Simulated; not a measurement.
System: MnIn2Te4, space group I-42m.

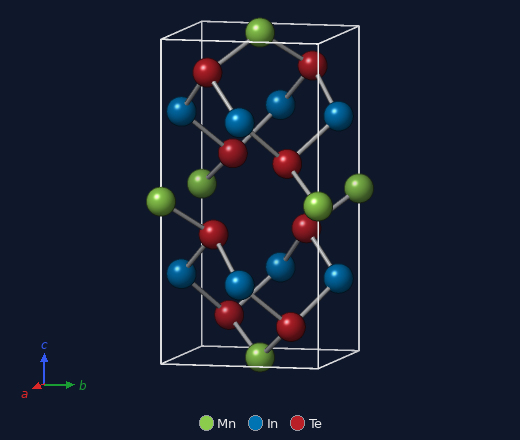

The structure (manganese green, indium blue, tellurium red). Some periodic images of atoms are drawn too.

```yaml
crystal:
  lattice:
    - [-3.13359, 3.13359, 6.30936]
    - [3.13359, -3.13359, 6.30936]
    - [3.13359, 3.13359, -6.30936]
  atoms:
    - { symbol: Mn, position: [0.50000, 0.50000, 0.00000] }
    - { symbol: In, position: [0.25000, 0.75000, 0.50000] }
    - { symbol: In, position: [0.75000, 0.25000, 0.50000] }
    - { symbol: Te, position: [0.12215, 0.65352, 0.00000] }
    - { symbol: Te, position: [0.87785, 0.87785, 0.53137] }
    - { symbol: Te, position: [0.65352, 0.12215, 0.00000] }
    - { symbol: Te, position: [0.34648, 0.34648, 0.46863] }
```

Method: PBE; plane-wave spin-polarised DFT, collinear, default PAW files, self-consistent single point. Settings: cutoff 420 eV, 6×6×6 k-mesh, Fermi-Dirac occupations, smearing width 0.02 eV, initial order ferro +, supercell matrix ([1, 0, 0], [0, 1, 0], [0, 0, 1]), start orbitals atoms, PAW set soft 2, starting moments 4.5 0 0 0 0 0 0 μB. The run is spin-polarised. Functional: PBE. The cell is a computed entry of a database, at its computed volume; whether it is the phase that this substance takes at low temperature was not checked, so the results belong to this structure alone.

Predict the site moment.

The site moments add up to 4.39 μB, near the cell's 5.00 μB; the rest lies between the atoms. Symmetry leaves 3 kinds of site among the 7 atoms, and equivalent atoms carry values of equal size. Of the site moment by atom, the largest in size is 4.22 μB, on Mn1.

Site moment by atom:

| atom | site moment (μB) |
| --- | --- |
| Mn1 | 4.22 |
| In2 | 0.03 |
| In3 | 0.03 |
| Te4 | 0.03 |
| Te5 | 0.03 |
| Te6 | 0.03 |
| Te7 | 0.03 |

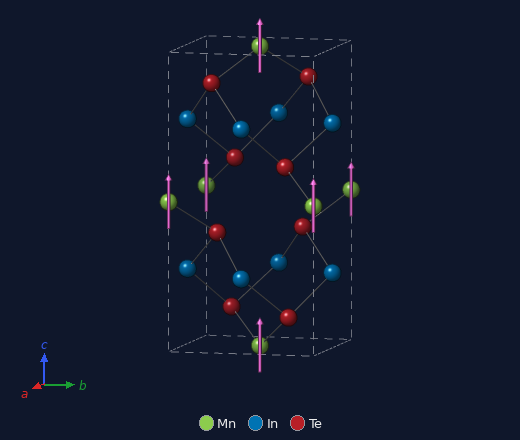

Site moment as arrows, the longest 4.22 μB. Up and down stand for the sign. Arrows give size and sign along the axis of quantisation, drawn up and down the page.

Measured cost: 34 s on 4 threads of Arm Neoverse V1, shared host (SCF, PBE, spin-polarised, MnIn2Te4, 7 atoms, k-mesh 6×6×6, cutoff 420 eV).

[Logs and program files are shortened in this print: banners, set-up blocks, solver, clock and traceback lines can be left out without a mark of their own.]

[Logs are printed without paths, hosts, clocks, repeated set-up lines and the standing remarks that a program may print on its own settings, such as how far it seeks lower states.]

[Hosts, paths, dates, database ids (printed as entryN), source tags and the programs' standing remarks are cut or masked in the printed files.]

[Where a cell is said to come from a database of computed structures, the database is the Materials Project.]
